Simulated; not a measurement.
## Geometry relaxation of GdSF (part 1 of 3)

The run: geometry relaxation of GdSF (P1, 24 atoms in the cell). Method and program: DFT PBE+U, scalar-relativistic, plane waves, PAW, Ueff = 4 eV on Gd f, spin-polarised.

The structure derives from an entry of the Crystallography Open Database. It belongs to a series of runs on one base structure; here: the perfect supercell shaken and relaxed. Figures and captions count atoms from 1; the log counts them from 0 in places.

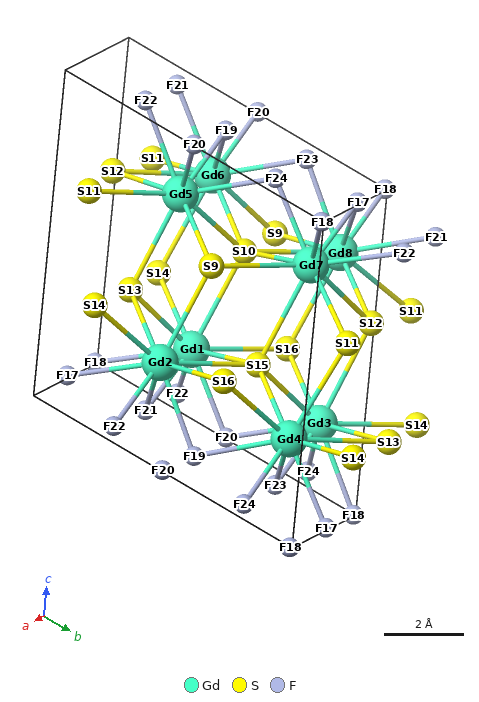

Figure 1. The starting structure (ball-and-stick view of the cell of the calculation, seen slightly off an axis; bonded neighbours outside the cell are drawn too; atoms are numbered from 1 in the order of the input). An atom can appear more than once, as a periodic image.

### The input
```yaml
crystal:
  lattice:
    - [0.0, -7.705289238, 0.0]
    - [7.705289238, 0.0, 0.0]
    - [-3.852644619, 3.852644619, 6.9267394262]
  atoms:
    - { symbol: Gd, position: [0.1216593269, 0.3677668905, 0.2265677855], spin: 7.61 }
    - { symbol: Gd, position: [0.6251902202, 0.3687207459, 0.2368877516], spin: 7.61 }
    - { symbol: Gd, position: [0.1104996709, 0.8585254583, 0.2273092615], spin: 7.61 }
    - { symbol: Gd, position: [0.6049041028, 0.8631417041, 0.2317990503], spin: 7.61 }
    - { symbol: Gd, position: [0.6263573735, 0.3831703036, 0.7616582088], spin: 7.61 }
    - { symbol: Gd, position: [0.1335909932, 0.3846709006, 0.7706102364], spin: 7.61 }
    - { symbol: Gd, position: [0.6428758157, 0.8893719489, 0.7821395407], spin: 7.61 }
    - { symbol: Gd, position: [0.1319959445, 0.8783761297, 0.763572223], spin: 7.61 }
    - { symbol: S, position: [0.8277874614, 0.5666452625, 0.6459224894] }
    - { symbol: S, position: [0.3204125547, 0.5691037681, 0.6418251058] }
    - { symbol: S, position: [0.8215899192, 0.0904376729, 0.6528738021] }
    - { symbol: S, position: [0.3135532254, 0.0575621696, 0.6485907932] }
    - { symbol: S, position: [0.418330277, 0.1874724594, 0.3547029012] }
    - { symbol: S, position: [0.9229553809, 0.1747418045, 0.3514676865] }
    - { symbol: S, position: [0.4258459913, 0.6823174187, 0.3563919691] }
    - { symbol: S, position: [0.9248627806, 0.6742840523, 0.3519253997] }
    - { symbol: F, position: [0.5066667986, 0.0071316786, 0.0160602712] }
    - { symbol: F, position: [-0.0013519195, -0.0087578044, -0.0024086609] }
    - { symbol: F, position: [0.5034635833, 0.4987243724, -0.0018797366] }
    - { symbol: F, position: [-0.0006472807, 0.4979068006, 0.004263569] }
    - { symbol: F, position: [0.2542385053, 0.2494909682, -0.002341629] }
    - { symbol: F, position: [0.7623487349, 0.2514718787, 0.0005340361] }
    - { symbol: F, position: [0.2460072425, 0.7490921594, 0.0007666878] }
    - { symbol: F, position: [0.7449176034, 0.7521474157, -0.0062180448] }
basis:
  ecutwfc: 420
  xc_grid: 2
kpoints:
  mp_grid: { grid: [2, 2, 2], shift: [0.0, 0.0, 0.0] }
hamiltonian:
  xc: pbe
  hubbard: { sites: [{ species: Gd, l: f, u_eff: 4.0 }] }
scf:
  occupations: { method: gaussian, width: 0.02 }
  lower_state_search: "off"
output:
  forces: true
  stress: false
  eigenvalues: true
  populations: true
magnetization:
  spin_polarized: true
relax:
  adjacent_minimum: "off"
  f_tol: 0.03
  max_steps: 25
```

Command:
```bash
dft run input.yaml --threads 8 --pin off --max-ram 14336MiB --backend cpu --events-out ev --progress --plain --runs-dir out
```

### Log
```
Gd: projections on atomic orbitals take those of the free atom [Kr 4d10] 4f7 5s2 5p6 5d1 6s2, of charge +0.00 (hamiltonian.pseudopotentials.projection_atoms); the dataset's partial waves leave at most 2.5e-4 of an orbital's norm unspanned inside its sphere
S: projections on atomic orbitals take those of the free atom [Ne] 3s2 3p4, of charge +0.00 (hamiltonian.pseudopotentials.projection_atoms); the dataset's partial waves leave at most 1.6e-7 of an orbital's norm unspanned inside its sphere
F: projections on atomic orbitals take those of the free atom [He] 2s2 2p5, of charge +0.00 (hamiltonian.pseudopotentials.projection_atoms); the dataset's partial waves leave at most 1.6e-8 of an orbital's norm unspanned inside its sphere
Engine: dft, x86_64-unknown-linux-gnu
Pseudopotentials: kind: paw
Pseudopotential: Gd, paw, valence charge 18, recommended cutoff 420 eV (normal), Gd.paw
Pseudopotential: S, paw, valence charge 6, recommended cutoff 420 eV (normal), S.paw
Pseudopotential: F, paw, valence charge 7, recommended cutoff 420 eV (normal), F.paw
Functional definition: PBE
  parameter kappa = 0.804
  parameter beta = 0.06672455060314922
  exchange = pbe_x(kappa = kappa, mu = beta*pi^2/3)
  correlation = pbe_c(beta = beta)
Crystal: 24 atoms, lattice volume = 411.251 Å³
Basis set: ecut = 420 eV, 8059 PW (Γ), exchange–correlation on 108×108×120 points (8 copies of the dense FFT grid, shifted against one another)
Bands: 186, of which v1, the nominal top of the filled ones, is band 124 counted from 1 (123 counted from 0)
Symmetry: 1 space group operations
Space group: P1 (ITA 1), of the structure as read, at distance tolerance 7.4e-5 Å
Magnetic group: BNS 1.1 (UNI 1), of the structure as read, at distance tolerance 7.4e-5 Å
k-points: 8
Non-local potential: Gd, projectors of the file, l = 0: 3, l = 1: 2, l = 2: 2, l = 3: 3
Non-local potential: S, projectors of the file, l = 0: 2, l = 1: 2, l = 2: 2
Non-local potential: F, projectors of the file, l = 0: 2, l = 1: 2, l = 2: 1
PAW form: soft (Blöchl's): semilocal exchange-correlation on the pseudo side does not see the compensation charge
PAW one-centre angular grid: Gd, 590 points (default); XC on 64 Gauss nodes
PAW one-centre angular grid: S, 110 points (default); XC on 64 Gauss nodes
PAW one-centre angular grid: F, 110 points (default); XC on 64 Gauss nodes
Initial density: superposition of atomic densities (chi_scale 0.1, normalization cell, long waves kept (reshape's long-wave potential 0.93 eV rms))
Starting moments: Σ|m| = 60.88 μB on 8 of 24 sites
Initial wavefunctions: pseudopotential atomic-orbital guess
Functional: x = pbe(κ = 0.804, μ = 0.2195149727645171), c = pbe(β = 0.06672455060314922)
SCF iter   1: F=—  HF=-88590.788210 eV  |F-HF|=—  |Δ(HF+E_count)|=         —  Δρ=6.73e-1 (↑3.70e-1 ↓6.73e-1)  dr2=5.58e3  dr2_m=2.06e2  M=10.749 μB ∫|m|=13.049 μB  β_m=0.30  ethr=3.10e-3  ⟨swp⟩=6.0  Hψ=11483  notcnv=0  defer=6
preconditioner: auto → Kerker (q_TF=auto, 2.508 Å⁻¹)  [metal: Δε(μ)=0.002 eV  Ē_g=12.781 eV  σ=0.020 eV  W_gap=0.07  n_scr=120 (ndim 8)  ℏωp=27.9 eV  f_vac=0.000  D(μ)=80.66/eV (n_scr^D=1492)]
spin=Collinear: Kerker preconditioning applied to the charge; magnetization (m = ρ↑ − ρ↓) channel mixes plain (no charge-response kernel on spin).
SCF iter   2: F=—  HF=-89016.485446 eV  |F-HF|=—  |Δ(HF+E_count)|=    4.26e2  Δρ=6.70e-1 (↑6.70e-1 ↓4.57e-1)  dr2=5.69e3  dr2_m=1.42e2  M=8.990 μB ∫|m|=9.206 μB  β_m=0.30  ethr=3.10e-3  ⟨swp⟩=13.6  Hψ=14250  notcnv=0  defer=509
SCF iter   3: F=—  HF=-88433.157896 eV  |F-HF|=—  |Δ(HF+E_count)|=    5.83e2  Δρ=3.69e-1 (↑3.29e-1 ↓3.69e-1)  dr2=1.19e3  dr2_m=2.51e2  M=42.750 μB ∫|m|=43.495 μB  β_m=0.30  ethr=3.10e-3  ⟨swp⟩=8.4  Hψ=10419  notcnv=0  defer=463
SCF iter   4: F=—  HF=-88447.669733 eV  |F-HF|=—  |Δ(HF+E_count)|=    1.45e1  Δρ=3.36e-1 (↑2.95e-1 ↓3.36e-1)  dr2=1.26e3  dr2_m=1.52e2  M=42.000 μB ∫|m|=43.044 μB  β_m=0.30  ethr=3.10e-3  ⟨swp⟩=7.7  Hψ=9955  notcnv=0  defer=461
SCF iter   5: F=—  HF=-88372.714330 eV  |F-HF|=—  |Δ(HF+E_count)|=    7.50e1  Δρ=2.51e-1 (↑1.94e-1 ↓2.51e-1)  dr2=4.48e1  dr2_m=1.83e2  M=56.000 μB ∫|m|=56.772 μB  β_m=1.00  ethr=3.10e-3  ⟨swp⟩=4.2  Hψ=7094  notcnv=0  defer=468
SCF iter   6: F=—  HF=-88385.049248 eV  |F-HF|=—  |Δ(HF+E_count)|=    1.23e1  Δρ=4.26e-1 (↑5.51e-2 ↓4.26e-1)  dr2=1.09e3  dr2_m=1.49e2  M=43.500 μB ∫|m|=44.235 μB  β_m=0.30  ethr=3.10e-3  ⟨swp⟩=5.4  Hψ=10171  notcnv=0  defer=463
SCF iter   7: F=—  HF=-88381.890805 eV  |F-HF|=—  |Δ(HF+E_count)|=    3.16e0  Δρ=2.42e-1 (↑1.05e-1 ↓2.42e-1)  dr2=5.48e2  dr2_m=3.43e1  M=48.443 μB ∫|m|=49.167 μB  β_m=0.30  ethr=3.10e-3  ⟨swp⟩=5.2  Hψ=6561  notcnv=0  defer=502
SCF iter   8: F=—  HF=-88465.921803 eV  |F-HF|=—  |Δ(HF+E_count)|=    8.40e1  Δρ=2.86e-1 (↑2.38e-1 ↓2.86e-1)  dr2=1.25e3  dr2_m=4.20e1  M=42.000 μB ∫|m|=43.042 μB  β_m=0.30  ethr=3.10e-3  ⟨swp⟩=8.4  Hψ=9495  notcnv=0  defer=466
SCF iter   9: F=—  HF=-88372.684028 eV  |F-HF|=—  |Δ(HF+E_count)|=    9.32e1  Δρ=1.63e-1 (↑1.29e-1 ↓1.63e-1)  dr2=1.21e1  dr2_m=7.98e1  M=56.000 μB ∫|m|=56.512 μB  β_m=1.00  ethr=3.10e-3  ⟨swp⟩=5.6  Hψ=6687  notcnv=0  defer=476
SCF iter  10: F=—  HF=-88367.633234 eV  |F-HF|=—  |Δ(HF+E_count)|=    5.05e0  Δρ=4.60e-2 (↑4.60e-2 ↓3.26e-2)  dr2=2.62e1  dr2_m=5.18e-1  M=55.526 μB ∫|m|=56.332 μB  β_m=0.30  ethr=3.10e-3  ⟨swp⟩=9.6  Hψ=11182  notcnv=0  defer=474
SCF iter  11: F=—  HF=-88378.084295 eV  |F-HF|=—  |Δ(HF+E_count)|=    1.05e1  Δρ=2.66e-2 (↑1.16e-2 ↓2.66e-2)  dr2=7.36e0  dr2_m=4.49e-1  M=56.000 μB ∫|m|=56.865 μB  β_m=1.00  ethr=3.10e-3  ⟨swp⟩=5.4  Hψ=7799  notcnv=0  defer=457
SCF iter  12: F=—  HF=-88383.018756 eV  |F-HF|=—  |Δ(HF+E_count)|=    4.93e0  Δρ=1.43e-2 (↑1.30e-2 ↓1.43e-2)  dr2=4.37e0  dr2_m=4.92e-2  M=56.000 μB ∫|m|=56.931 μB  β_m=0.30  ethr=2.97e-3  ⟨swp⟩=8.3  Hψ=7316  notcnv=0  defer=472
SCF iter  13: F=—  HF=-88386.786605 eV  |F-HF|=—  |Δ(HF+E_count)|=    3.77e0  Δρ=1.26e-2 (↑1.26e-2 ↓1.25e-2)  dr2=3.97e0  dr2_m=2.33e-2  M=56.000 μB ∫|m|=56.905 μB  β_m=0.30  ethr=1.76e-3  ⟨swp⟩=5.9  Hψ=6134  notcnv=0  defer=504
Mixer restart at iter 13: flushing history
spin-set hold released at iteration 13 (site moments contracting): the magnetisation degrees of freedom join the quasi-Newton model from the next iteration; the mixer history was flushed
SCF iter  14: F=—  HF=-88387.920879 eV  |F-HF|=—  |Δ(HF+E_count)|=    1.13e0  Δρ=8.55e-3 (↑7.11e-3 ↓8.55e-3)  dr2=1.99e0  dr2_m=1.82e-2  M=56.000 μB ∫|m|=56.915 μB  β_m=0.65  ethr=1.60e-3  ⟨swp⟩=7.1  Hψ=7243  notcnv=0  defer=506
SCF iter  15: F=—  HF=-88389.299312 eV  |F-HF|=—  |Δ(HF+E_count)|=    1.38e0  Δρ=6.49e-3 (↑6.49e-3 ↓2.28e-3)  dr2=5.20e-1  dr2_m=2.51e-2  M=56.000 μB ∫|m|=56.925 μB  β_m=0.55  ethr=8.02e-4  ⟨swp⟩=7.2  Hψ=8193  notcnv=0  defer=536
SCF iter  16: F=—  HF=-88389.057376 eV  |F-HF|=—  |Δ(HF+E_count)|=   2.42e-1  Δρ=1.64e-3 (↑1.64e-3 ↓1.50e-3)  dr2=1.56e-1  dr2_m=1.11e-3  M=56.000 μB ∫|m|=56.926 μB  β_m=0.77  ethr=2.10e-4  ⟨swp⟩=7.3  Hψ=9333  notcnv=0  defer=513
SCF iter  17: F=—  HF=-88389.022187 eV  |F-HF|=—  |Δ(HF+E_count)|=   3.52e-2  Δρ=7.58e-4 (↑7.58e-4 ↓5.43e-4)  dr2=1.31e-2  dr2_m=1.12e-4  M=56.000 μB ∫|m|=56.929 μB  β_m=0.89  ethr=6.29e-5  ⟨swp⟩=7.1  Hψ=8044  notcnv=0  defer=477
preconditioner: auto → Resta (q_TF=auto, 2.508 Å⁻¹)  ε∞=5.0  [insulator: Δε(μ)=1.113 eV  Ē_g=14.031 eV  σ=0.020 eV  W_gap=1.00  n_scr=120 (ndim 8)  ℏωp=27.9 eV  f_vac=0.000  D(μ)=0.00/eV (n_scr^D=0)  ε∞_Penn≈5.0]
spin=Collinear: Resta preconditioning applied to the charge; magnetization (m = ρ↑ − ρ↓) channel mixes plain (no charge-response kernel on spin).
SCF iter  18: F=—  HF=-88389.019944 eV  |F-HF|=—  |Δ(HF+E_count)|=   2.24e-3  Δρ=2.83e-4 (↑2.83e-4 ↓2.56e-4)  dr2=1.52e-3  dr2_m=8.17e-6  M=56.000 μB ∫|m|=56.931 μB  β_m=0.93  ethr=5.28e-6  ⟨swp⟩=4.6  Hψ=5961  notcnv=0  defer=474
SCF iter  19: F=—  HF=-88389.019882 eV  |F-HF|=—  |Δ(HF+E_count)|=   6.22e-5  Δρ=3.08e-4 (↑3.08e-4 ↓2.91e-4)  dr2=8.49e-4  dr2_m=4.52e-6  M=56.000 μB ∫|m|=56.931 μB  β_m=0.76  ethr=6.13e-7  ⟨swp⟩=3.1  Hψ=5314  notcnv=0  defer=470
SCF iter  20: F=—  HF=-88389.019598 eV  |F-HF|=—  |Δ(HF+E_count)|=   2.84e-4  Δρ=5.06e-5 (↑5.06e-5 ↓4.82e-5)  dr2=5.85e-5  dr2_m=8.49e-8  M=56.000 μB ∫|m|=56.931 μB  β_m=0.88  ethr=3.43e-7  ⟨swp⟩=2.5  Hψ=5107  notcnv=0  defer=470
SCF iter  21: F=-88389.019604 eV  HF=-88389.019605 eV  |F-HF|=1.18e-6  |Δ(HF+E_count)|=   7.25e-6  Δρ=1.30e-5 (↑1.30e-5 ↓1.28e-5)  dr2=3.06e-6  dr2_m=4.15e-8  M=56.000 μB ∫|m|=56.931 μB  ethr=9.07e-9  ⟨swp⟩=14.8  Hψ=19991  notcnv=0
SCF 1 converged in 21 iterations: F = -88389.019604 eV  dr2 = 3.06e-6
  greatest PAW one-centre occupation: 0.999 electrons in one spin orbital (limit 2), on the Gd atom at site 0 (counted from 0), in its partial waves of l = 0
relax step   1: F+E_penalty+E_count = -88389.01960430 eV  Δ(F+E_penalty+E_count) = +0.000e0 eV  max|allowed force component| = 7.673e-1 eV/Å  Δτ_max = 0.0000 Å  (21 SCF iters, dr2 threshold 2.25e-5 eV, accepted)
Initial density: handed on by an earlier stage of this run
Starting moments: Σ|m| = 60.88 μB on 8 of 24 sites; this step starts from the density that it was given
Initial wavefunctions: those handed on with the density
iter 1 solved again at ethr=3.75e-4 eV; its pass at ethr=3.10e-3 eV (dr2=9.30e-1 eV) is discarded
SCF iter   1: F=—  HF=-88387.280152 eV  |F-HF|=—  |Δ(HF+E_count)|=         —  Δρ=4.35e-2 (↑3.74e-2 ↓4.35e-2)  dr2=9.32e-1  dr2_m=5.98e0  M=56.000 μB ∫|m|=56.956 μB  β_m=0.30  ethr=3.75e-4  ⟨swp⟩=1.4  Hψ=11247  notcnv=0  defer=469
preconditioner: auto → Resta (q_TF=auto, 2.508 Å⁻¹)  ε∞=5.1  [insulator: Δε(μ)=0.990 eV  Ē_g=13.757 eV  σ=0.020 eV  W_gap=1.00  n_scr=120 (ndim 8)  ℏωp=27.9 eV  f_vac=0.000  D(μ)=0.00/eV (n_scr^D=0)  ε∞_Penn≈5.1]
spin=Collinear: Resta preconditioning applied to the charge; magnetization (m = ρ↑ − ρ↓) channel mixes plain (no charge-response kernel on spin).
SCF iter   2: F=—  HF=-88388.146444 eV  |F-HF|=—  |Δ(HF+E_count)|=   8.66e-1  Δρ=3.14e-2 (↑2.70e-2 ↓3.14e-2)  dr2=4.34e-1  dr2_m=3.13e0  M=56.000 μB ∫|m|=56.954 μB  β_m=0.65  ethr=3.75e-4  ⟨swp⟩=2.2  Hψ=5023  notcnv=0  defer=469
SCF iter   3: F=—  HF=-88389.182523 eV  |F-HF|=—  |Δ(HF+E_count)|=    1.04e0  Δρ=1.07e-3 (↑1.03e-3 ↓1.07e-3)  dr2=7.08e-3  dr2_m=1.20e-3  M=56.000 μB ∫|m|=56.954 μB  β_m=0.69  ethr=1.75e-4  ⟨swp⟩=3.2  Hψ=5254  notcnv=0  defer=469
SCF iter   4: F=—  HF=-88389.182332 eV  |F-HF|=—  |Δ(HF+E_count)|=   1.91e-4  Δρ=4.58e-4 (↑4.58e-4 ↓4.54e-4)  dr2=2.04e-3  dr2_m=7.35e-5  M=56.000 μB ∫|m|=56.953 μB  β_m=0.67  ethr=2.86e-6  ⟨swp⟩=2.5  Hψ=5829  notcnv=0  defer=469
SCF iter   5: F=—  HF=-88389.181793 eV  |F-HF|=—  |Δ(HF+E_count)|=   5.39e-4  Δρ=1.36e-4 (↑1.19e-4 ↓1.36e-4)  dr2=1.95e-4  dr2_m=9.32e-6  M=56.000 μB ∫|m|=56.954 μB  β_m=0.84  ethr=8.22e-7  ⟨swp⟩=2.0  Hψ=5211  notcnv=0  defer=469
SCF iter   6: F=-88389.181809 eV  HF=-88389.181815 eV  |F-HF|=6.50e-6  |Δ(HF+E_count)|=   2.18e-5  Δρ=3.63e-5 (↑3.63e-5 ↓3.52e-5)  dr2=2.19e-5  dr2_m=4.28e-7  M=56.000 μB ∫|m|=56.954 μB  ethr=1.48e-8  ⟨swp⟩=10.7  Hψ=15260  notcnv=0
SCF 2 converged in 6 iterations: F = -88389.181809 eV  dr2 = 2.19e-5
  greatest PAW one-centre occupation: 0.999 electrons in one spin orbital (limit 2), on the Gd atom at site 6 (counted from 0), in its partial waves of l = 0
relax step   2: F+E_penalty+E_count = -88389.18180872 eV  Δ(F+E_penalty+E_count) = -1.622e-1 eV  max|allowed force component| = 5.572e-1 eV/Å  Δτ_max = 0.2000 Å  (6 SCF iters, dr2 threshold 3.68e-5 eV, accepted)
SCF iter   1: F=—  HF=-88388.823179 eV  |F-HF|=—  |Δ(HF+E_count)|=         —  Δρ=2.31e-2 (↑1.98e-2 ↓2.31e-2)  dr2=2.09e-1  dr2_m=1.68e0  M=56.000 μB ∫|m|=56.948 μB  β_m=0.30  ethr=7.85e-4  ⟨swp⟩=4.1  Hψ=6999  notcnv=0  defer=464
preconditioner: auto → Resta (q_TF=auto, 2.508 Å⁻¹)  ε∞=5.1  [insulator: Δε(μ)=1.042 eV  Ē_g=13.772 eV  σ=0.020 eV  W_gap=1.00  n_scr=120 (ndim 8)  ℏωp=27.9 eV  f_vac=0.000  D(μ)=0.00/eV (n_scr^D=0)  ε∞_Penn≈5.1]
spin=Collinear: Resta preconditioning applied to the charge; magnetization (m = ρ↑ − ρ↓) channel mixes plain (no charge-response kernel on spin).
SCF iter   2: F=—  HF=-88389.069123 eV  |F-HF|=—  |Δ(HF+E_count)|=   2.46e-1  Δρ=1.66e-2 (↑1.43e-2 ↓1.66e-2)  dr2=9.45e-2  dr2_m=8.77e-1  M=56.000 μB ∫|m|=56.948 μB  β_m=0.65  ethr=8.43e-5  ⟨swp⟩=2.0  Hψ=5920  notcnv=0  defer=464
SCF iter   3: F=—  HF=-88389.364685 eV  |F-HF|=—  |Δ(HF+E_count)|=   2.96e-1  Δρ=4.66e-4 (↑4.66e-4 ↓4.62e-4)  dr2=1.04e-3  dr2_m=3.97e-4  M=56.000 μB ∫|m|=56.945 μB  β_m=0.72  ethr=3.81e-5  ⟨swp⟩=3.2  Hψ=5445  notcnv=0  defer=464
SCF iter   4: F=—  HF=-88389.365324 eV  |F-HF|=—  |Δ(HF+E_count)|=   6.39e-4  Δρ=2.15e-4 (↑2.09e-4 ↓2.15e-4)  dr2=4.42e-4  dr2_m=1.67e-5  M=56.000 μB ∫|m|=56.945 μB  β_m=0.67  ethr=4.20e-7  ⟨swp⟩=2.1  Hψ=5179  notcnv=0  defer=464
SCF iter   5: F=—  HF=-88389.365149 eV  |F-HF|=—  |Δ(HF+E_count)|=   1.75e-4  Δρ=5.22e-5 (↑4.64e-5 ↓5.22e-5)  dr2=2.76e-5  dr2_m=2.23e-6  M=56.000 μB ∫|m|=56.945 μB  β_m=0.74  ethr=1.78e-7  ⟨swp⟩=2.0  Hψ=4936  notcnv=0  defer=464
SCF iter   6: F=-88389.365150 eV  HF=-88389.365151 eV  |F-HF|=5.78e-7  |Δ(HF+E_count)|=   1.57e-6  Δρ=1.59e-5 (↑1.50e-5 ↓1.59e-5)  dr2=4.93e-6  dr2_m=1.19e-7  M=56.000 μB ∫|m|=56.945 μB  ethr=7.83e-9  ⟨swp⟩=11.7  Hψ=14471  notcnv=0
SCF 3 converged in 6 iterations: F = -88389.365150 eV  dr2 = 4.93e-6
  greatest PAW one-centre occupation: 0.999 electrons in one spin orbital (limit 2), on the Gd atom at site 3 (counted from 0), in its partial waves of l = 0
relax step   3: F+E_penalty+E_count = -88389.36515040 eV  Δ(F+E_penalty+E_count) = -1.833e-1 eV  max|allowed force component| = 2.513e-2 eV/Å  Δτ_max = 0.0784 Å  (6 SCF iters, dr2 threshold 1.94e-5 eV, accepted)
iter 1 solved again at ethr=1.99e-9 eV; its pass at ethr=3.10e-3 eV (dr2=4.94e-6 eV) is discarded
```

Run time: the PBE+U relaxation behind this (24 atoms in its input) took 34 s of wall time on 8 threads of Intel Xeon 6975P-C (Granite Rapids), with a peak memory of 3.2 GiB. The host was shared, so the time is rough. The program was a development build.
